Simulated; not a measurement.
# CH₄F₃MoNO: molecular dynamics (part 1 of 2)

CH₄F₃MoNO, SMILES C[N]=[Mo]([OH])([F])([F])[F], computed with RKS r2SCAN-d4/def2-SVP.

The geometry comes from this level: PBE0-D4/def2-TZVP. Figures and captions count atoms from 1; the log counts them from 0 in places.

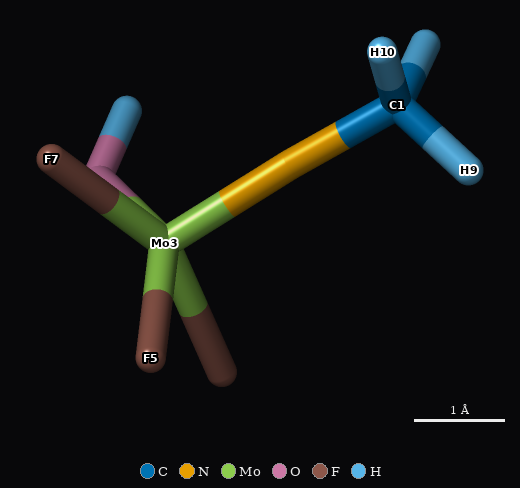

*The input geometry (stick view, seen at a tilt; atoms are numbered from 1 in the order of the input). Sticks mark near contacts.*

The input
```yaml
crystal:
  periodic: [false, false, false]
  atoms:
    - {symbol: C, position_ang: [0.711969, -0.780324, 1.581447]}
    - {symbol: N, position_ang: [0.220034, -0.125897, 0.428466]}
    - {symbol: Mo, position_ang: [-0.274848, 0.770955, -0.899580]}
    - {symbol: O, position_ang: [-1.360214, -0.356566, -1.913350]}
    - {symbol: F, position_ang: [0.497018, 2.467006, -0.739018]}
    - {symbol: F, position_ang: [-1.802216, 1.625713, -0.250542]}
    - {symbol: F, position_ang: [1.121751, 0.472697, -2.103124]}
    - {symbol: H, position_ang: [0.199331, -1.737015, 1.714567]}
    - {symbol: H, position_ang: [0.538237, -0.157193, 2.462989]}
    - {symbol: H, position_ang: [1.785219, -0.961087, 1.474399]}
    - {symbol: H, position_ang: [-1.570881, -1.275392, -1.735754]}
basis:
  gaussian: {orbitals: def2-SVP}
hamiltonian: {xc: {name: r2SCAN}, dispersion: d4}
md: {timestep: 2 fs, n_steps: 30, ensemble: nve, temperature: 500, initial_velocities: maxwell_boltzmann, seed: 798}
```

Run as:
```bash
dft run in.yaml --threads 4 --pin off --events-out ev --progress --plain --max-ram 11315MiB
```

Log
```
Functional definition: r2SCAN
  name "r2SCAN"
  cite "Furness, Kaplan, Ning, Perdew & Sun, J. Phys. Chem. Lett. 11, 8208 (2020) doi:10.1021/acs.jpclett.0c02405"
  cite "Furness, Kaplan, Ning, Perdew & Sun, J. Phys. Chem. Lett. 11, 9248 (2020) doi:10.1021/acs.jpclett.0c03077"
  parent r2scan
  parameter k0 = 0.174
  parameter k1 = 0.065
  parameter a1 = 4.9479
  exchange = r2scan_x(k0 = k0, k1 = k1, a1 = a1)
  correlation = r2scan_c
1452 factors; their error is unknown
mean field evaluation 1: about -14617.0403 eV, gradient 1.0e2 eV
mean field evaluation 2: about -14382.5027 eV, gradient 3.1e2 eV
mean field evaluation 4: about -14633.9239 eV, gradient 3.6e1 eV
mean field evaluation 8: about -14636.4064 eV, gradient 7.9e-1 eV
mean field evaluation 16: about -14636.3567 eV, gradient 4.1e-3 eV
mean field -14636.35674551 eV, -537.8761895185 hartree, gradient 6.1e-6 eV, S^2 0.000000; 0 other end points of the search recorded, 0 dependent functions left out
the calculation of the forces begins
reference -14636.35677215 eV, -537.8761904976 hartree; 33, 33 occupied and 102, 102 virtual orbitals, 1452 factors
md step     0: t =     0.00 fs  T =   500.0 K  F+E_penalty+E_count = -14636.42058807 eV  E_kin = 0.581670 eV  conserved = -14635.83891808 eV  (36 SCF iters)
these checks for a lower state are left out or cut short: starts, cluster_reference, orbital_swaps, neighbouring_geometries, increment
1452 factors; their error is unknown
mean field -14636.22541454 eV, -537.8713631943 hartree, gradient 9.9e-6 eV, S^2 0.000000; 0 other end points of the search recorded, 0 dependent functions left out
the calculation of the forces begins
reference -14636.22544126 eV, -537.8713641762 hartree; 33, 33 occupied and 102, 102 virtual orbitals, 1452 factors
md step     1: t =     2.00 fs  T =   408.7 K  F+E_penalty+E_count = -14636.28919963 eV  E_kin = 0.475465 eV  conserved = -14635.81373444 eV  (34 SCF iters, 9 dispersion substeps)
[... from here on the SCF iterations and repeated set-up lines of each step are left out, up to the last step ...]
md step     2: t =     4.00 fs  T =   292.3 K  F+E_penalty+E_count = -14636.14999458 eV  E_kin = 0.340060 eV  conserved = -14635.80993445 eV  (35 SCF iters, 9 dispersion substeps)
md step     3: t =     6.00 fs  T =   250.0 K  F+E_penalty+E_count = -14636.10414084 eV  E_kin = 0.290786 eV  conserved = -14635.81335531 eV  (35 SCF iters, 9 dispersion substeps)
md step     4: t =     8.00 fs  T =   283.3 K  F+E_penalty+E_count = -14636.13196407 eV  E_kin = 0.329526 eV  conserved = -14635.80243761 eV  (35 SCF iters, 9 dispersion substeps)
md step     5: t =    10.00 fs  T =   401.2 K  F+E_penalty+E_count = -14636.30166090 eV  E_kin = 0.466718 eV  conserved = -14635.83494338 eV  (35 SCF iters, 9 dispersion substeps)
md step     6: t =    12.00 fs  T =   377.1 K  F+E_penalty+E_count = -14636.25728084 eV  E_kin = 0.438722 eV  conserved = -14635.81855900 eV  (35 SCF iters, 9 dispersion substeps)
md step     7: t =    14.00 fs  T =   279.8 K  F+E_penalty+E_count = -14636.14134424 eV  E_kin = 0.325544 eV  conserved = -14635.81580056 eV  (36 SCF iters, 9 dispersion substeps)
md step     8: t =    16.00 fs  T =   199.2 K  F+E_penalty+E_count = -14636.04656434 eV  E_kin = 0.231740 eV  conserved = -14635.81482463 eV  (35 SCF iters, 9 dispersion substeps)
md step     9: t =    18.00 fs  T =   156.0 K  F+E_penalty+E_count = -14635.98490140 eV  E_kin = 0.181517 eV  conserved = -14635.80338489 eV  (35 SCF iters, 9 dispersion substeps)
md step    10: t =    20.00 fs  T =   237.0 K  F+E_penalty+E_count = -14636.09720126 eV  E_kin = 0.275770 eV  conserved = -14635.82143165 eV  (36 SCF iters, 9 dispersion substeps)
md step    11: t =    22.00 fs  T =   312.2 K  F+E_penalty+E_count = -14636.18280049 eV  E_kin = 0.363220 eV  conserved = -14635.81958073 eV  (35 SCF iters, 9 dispersion substeps)
md step    12: t =    24.00 fs  T =   297.9 K  F+E_penalty+E_count = -14636.17051022 eV  E_kin = 0.346516 eV  conserved = -14635.82399413 eV  (35 SCF iters, 9 dispersion substeps)
md step    13: t =    26.00 fs  T =   207.7 K  F+E_penalty+E_count = -14636.05765302 eV  E_kin = 0.241583 eV  conserved = -14635.81606981 eV  (35 SCF iters, 9 dispersion substeps)
md step    14: t =    28.00 fs  T =   126.2 K  F+E_penalty+E_count = -14635.95371162 eV  E_kin = 0.146865 eV  conserved = -14635.80684680 eV  (36 SCF iters, 9 dispersion substeps)
md step    15: t =    30.00 fs  T =   146.1 K  F+E_penalty+E_count = -14635.98451833 eV  E_kin = 0.169938 eV  conserved = -14635.81458028 eV  (37 SCF iters, 9 dispersion substeps)
md step    16: t =    32.00 fs  T =   230.2 K  F+E_penalty+E_count = -14636.07908765 eV  E_kin = 0.267808 eV  conserved = -14635.81128006 eV  (35 SCF iters, 9 dispersion substeps)
md step    17: t =    34.00 fs  T =   313.3 K  F+E_penalty+E_count = -14636.19650619 eV  E_kin = 0.364511 eV  conserved = -14635.83199540 eV  (35 SCF iters, 9 dispersion substeps)
md step    18: t =    36.00 fs  T =   272.3 K  F+E_penalty+E_count = -14636.13420607 eV  E_kin = 0.316780 eV  conserved = -14635.81742558 eV  (35 SCF iters, 9 dispersion substeps)
md step    19: t =    38.00 fs  T =   199.5 K  F+E_penalty+E_count = -14636.04509761 eV  E_kin = 0.232141 eV  conserved = -14635.81295683 eV  (35 SCF iters, 9 dispersion substeps)
md step    20: t =    40.00 fs  T =   172.7 K  F+E_penalty+E_count = -14636.01725932 eV  E_kin = 0.200942 eV  conserved = -14635.81631771 eV  (35 SCF iters, 9 dispersion substeps)
md step    21: t =    42.00 fs  T =   180.2 K  F+E_penalty+E_count = -14636.01088980 eV  E_kin = 0.209581 eV  conserved = -14635.80130901 eV  (34 SCF iters, 9 dispersion substeps)
md step    22: t =    44.00 fs  T =   305.0 K  F+E_penalty+E_count = -14636.18814891 eV  E_kin = 0.354776 eV  conserved = -14635.83337269 eV  (35 SCF iters, 9 dispersion substeps)
md step    23: t =    46.00 fs  T =   353.6 K  F+E_penalty+E_count = -14636.23700149 eV  E_kin = 0.411303 eV  conserved = -14635.82569857 eV  (35 SCF iters, 9 dispersion substeps)
md step    24: t =    48.00 fs  T =   310.7 K  F+E_penalty+E_count = -14636.17578479 eV  E_kin = 0.361469 eV  conserved = -14635.81431618 eV  (35 SCF iters, 9 dispersion substeps)
md step    25: t =    50.00 fs  T =   284.0 K  F+E_penalty+E_count = -14636.15874182 eV  E_kin = 0.330434 eV  conserved = -14635.82830796 eV  (34 SCF iters, 9 dispersion substeps)
md step    26: t =    52.00 fs  T =   196.7 K  F+E_penalty+E_count = -14636.03371374 eV  E_kin = 0.228825 eV  conserved = -14635.80488868 eV  (35 SCF iters, 9 dispersion substeps)
md step    27: t =    54.00 fs  T =   252.9 K  F+E_penalty+E_count = -14636.11877129 eV  E_kin = 0.294190 eV  conserved = -14635.82458167 eV  (35 SCF iters, 9 dispersion substeps)
md step    28: t =    56.00 fs  T =   336.6 K  F+E_penalty+E_count = -14636.22026595 eV  E_kin = 0.391579 eV  conserved = -14635.82868667 eV  (35 SCF iters, 9 dispersion substeps)
md step    29: t =    58.00 fs  T =   315.2 K  F+E_penalty+E_count = -14636.18296868 eV  E_kin = 0.366689 eV  conserved = -14635.81628006 eV  (34 SCF iters, 9 dispersion substeps)
these checks for a lower state are left out or cut short: starts, cluster_reference, orbital_swaps, neighbouring_geometries, increment
1452 factors; their error is unknown
mean field evaluation 256: about -14636.1181 eV, gradient 1.1e-5 eV
mean field -14636.11807386 eV, -537.8674184972 hartree, gradient 1.1e-5 eV, S^2 0.000000; 0 other end points of the search recorded, 0 dependent functions left out
the calculation of the forces begins
reference -14636.11810050 eV, -537.8674194763 hartree; 33, 33 occupied and 102, 102 virtual orbitals, 1452 factors
1452 factors; their error is unknown
mean field -14636.11807386 eV, -537.8674184972 hartree, gradient 1.3e-5 eV, S^2 0.000000; 1 other end points of the search recorded, 0 dependent functions left out
the calculation of the forces begins
reference -14636.11810050 eV, -537.8674194763 hartree; 33, 33 occupied and 102, 102 virtual orbitals, 1452 factors
md step    30: t =    60.00 fs  T =   304.4 K  F+E_penalty+E_count = -14636.18091158 eV  E_kin = 0.354085 eV  conserved = -14635.82682690 eV  (37 SCF iters, 9 dispersion substeps)
```

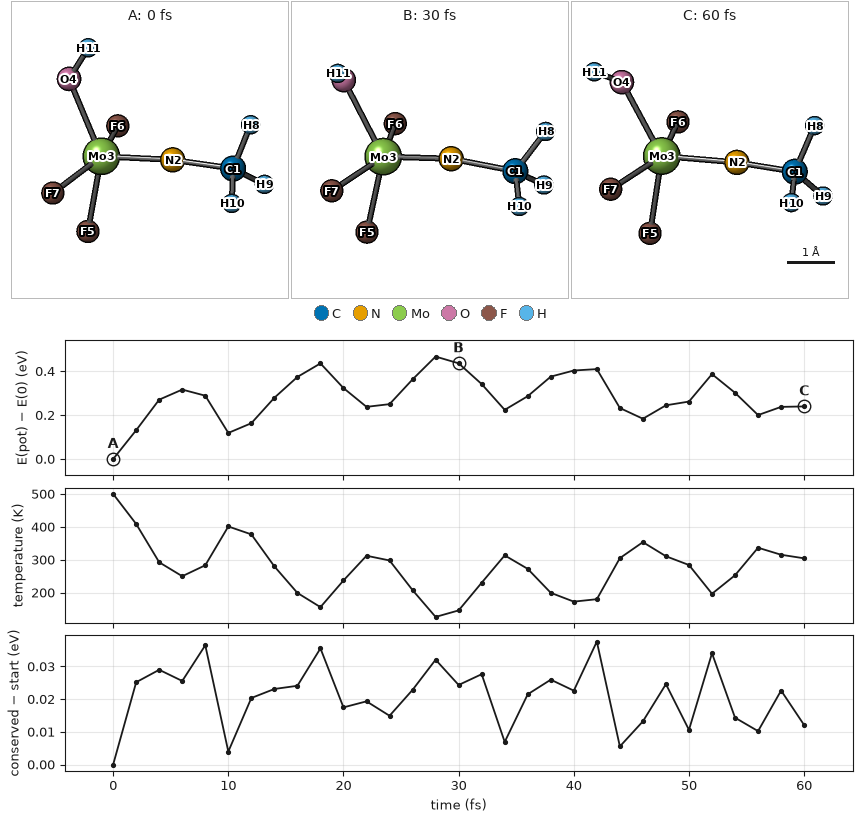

*Frames of the molecular dynamics (ball-and-stick, seen at a tilt) above the curves, on which the letters mark them.*

The trajectory kept here has 31 frames over 60 fs. The temperature starts at 500 K, ranges from 126 to 500 K and averages 261 K over the second half. The potential energy ends 0.240 eV above its first value. The conserved quantity stays within 0.038 eV. After an unweighted best fit of the last frame on the first, the root-mean-square displacement is 0.36 Å, and H11 has moved furthest (0.96 Å).

```
Total energy: -14636.18093822 eV, -537.8697287199 hartree
Atom 0 at     0.771518    -0.724973     1.639299 Å, force    -0.368543    -1.602973     0.107629 eV/Å
Atom 1 at     0.230230    -0.056425     0.547613 Å, force    -0.319262     0.581211    -2.464488 eV/Å
Atom 2 at    -0.283308     0.762314    -0.887221 Å, force     0.022843     0.839700     1.695644 eV/Å
Atom 3 at    -1.338957    -0.262629    -2.023148 Å, force    -0.268332    -0.720072    -0.435642 eV/Å
Atom 4 at     0.564295     2.432596    -0.718090 Å, force    -0.218657    -0.406197    -0.136542 eV/Å
Atom 5 at    -1.858289     1.571085    -0.253797 Å, force     0.440095    -0.152235    -0.240661 eV/Å
Atom 6 at     1.050035     0.409158    -2.163946 Å, force     0.253499    -0.036637     0.218438 eV/Å
Atom 7 at     0.212190    -1.713788     1.830236 Å, force     0.511327     1.334398     0.184664 eV/Å
Atom 8 at     0.783163    -0.014449     2.462603 Å, force    -0.195300    -0.096894     0.834530 eV/Å
Atom 9 at     1.818642    -1.008820     1.453531 Å, force     0.187717     0.017589    -0.189693 eV/Å
Atom 10 at    -1.104941    -0.811269    -2.795624 Å, force    -0.045385     0.242109     0.426122 eV/Å
Dipole moment:     0.191188    -0.779175     0.252519 e Å
```

Trajectory as extended XYZ (Å, eV, eV/Å), 19 of the 31 frames kept, from step=0 to step=30
```
11
Properties=species:S:1:pos:R:3:forces:R:3 step=0 time_fs=0.0 energy=-14636.42059 temperature=500.0
C     0.7120   -0.7803    1.5814   -0.0913   0.1223  -0.2140
N     0.2200   -0.1259    0.4285    0.2142  -0.4466   0.6142
Mo   -0.2748    0.7710   -0.8996   -0.1853   0.5027  -0.6000
O    -1.3602   -0.3566   -1.9134   -0.0592   0.1730  -0.1764
F     0.4970    2.4670   -0.7390    0.0964   0.1961   0.0287
F    -1.8022    1.6257   -0.2505   -0.1695   0.0812   0.0789
F     1.1218    0.4727   -2.1031    0.1533  -0.0448  -0.1239
H     0.1993   -1.7370    1.7146   -0.1288  -0.2855   0.0703
H     0.5382   -0.1572    2.4630   -0.0335   0.1573   0.2816
H     1.7852   -0.9611    1.4744    0.3171  -0.0696   0.0046
H    -1.5709   -1.2754   -1.7358   -0.1136  -0.3861   0.0362
11
Properties=species:S:1:pos:R:3:forces:R:3 step=2 time_fs=4.0 energy=-14636.14999 temperature=292.3
C     0.7140   -0.7620    1.5746    0.8490  -0.3149   1.7587
N     0.2397   -0.1565    0.3957    0.2102  -0.8235   2.0746
Mo   -0.2765    0.7675   -0.8916   -0.3555   1.6497  -1.2426
O    -1.3485   -0.3345   -1.9166   -0.5051  -1.0013  -0.2605
F     0.5069    2.4741   -0.7487   -0.0661  -0.1295   0.0783
F    -1.8234    1.6348   -0.2589    0.2710  -0.1588   0.0334
F     1.1114    0.4684   -2.1060    0.1627  -0.0115  -0.1003
H     0.1811   -1.6800    1.8884    0.0942  -0.4721  -1.0212
H     0.4990   -0.2387    2.5690    0.4317   0.6195  -1.3587
H     1.8352   -0.9566    1.4999   -1.1509   0.1145   0.1206
H    -1.4806   -1.2984   -1.8176    0.0590   0.5279  -0.0822
11
Properties=species:S:1:pos:R:3:forces:R:3 step=3 time_fs=6.0 energy=-14636.10414 temperature=250.0
C     0.7201   -0.7523    1.5782   -0.8034  -1.5356   1.6936
N     0.2505   -0.1751    0.3873    0.0232  -0.5376   1.9265
Mo   -0.2776    0.7667   -0.8883   -0.2638   1.7687  -1.0607
O    -1.3442   -0.3260   -1.9192   -0.5517  -0.8527  -0.3646
F     0.5117    2.4773   -0.7534   -0.1403  -0.2706   0.0966
F    -1.8333    1.6390   -0.2629    0.4600  -0.2594   0.0050
F     1.1067    0.4662   -2.1078    0.1502   0.0114  -0.0870
H     0.1657   -1.6952    1.9294    0.6256   0.3808  -1.4071
H     0.5021   -0.2513    2.5513    0.2479   1.1456  -0.7549
H     1.7946   -0.9473    1.5200    0.2355  -0.1554  -0.0055
H    -1.4344   -1.2936   -1.8618    0.0167   0.3047  -0.0419
11
Properties=species:S:1:pos:R:3:forces:R:3 step=5 time_fs=10.0 energy=-14636.30166 temperature=401.2
C     0.7215   -0.7488    1.5988    0.0347  -0.7885   0.2904
N     0.2715   -0.2154    0.3844   -0.4588   0.5945   0.3572
Mo   -0.2799    0.7672   -0.8829    0.1620   1.2045  -0.0778
O    -1.3395   -0.3135   -1.9271   -0.5844  -0.4350  -0.4290
F     0.5204    2.4820   -0.7620   -0.2641  -0.4791   0.1245
F    -1.8502    1.6456   -0.2711    0.7329  -0.3986  -0.0320
F     1.0982    0.4619   -2.1118    0.1176   0.0453  -0.0538
H     0.2044   -1.6803    1.8596   -0.1018  -0.4141  -0.3225
H     0.5247   -0.1301    2.4694   -0.0647   0.8618   0.1944
H     1.7916   -0.9554    1.5560    0.4341  -0.0766  -0.0369
H    -1.3419   -1.2785   -1.9540   -0.0075  -0.1142  -0.0146
```

Run time: the run behind this (11 atoms in its input) took 3.2 min (wall time) on 4 threads of Arm Neoverse N1. The host was shared, and the program was a development build.
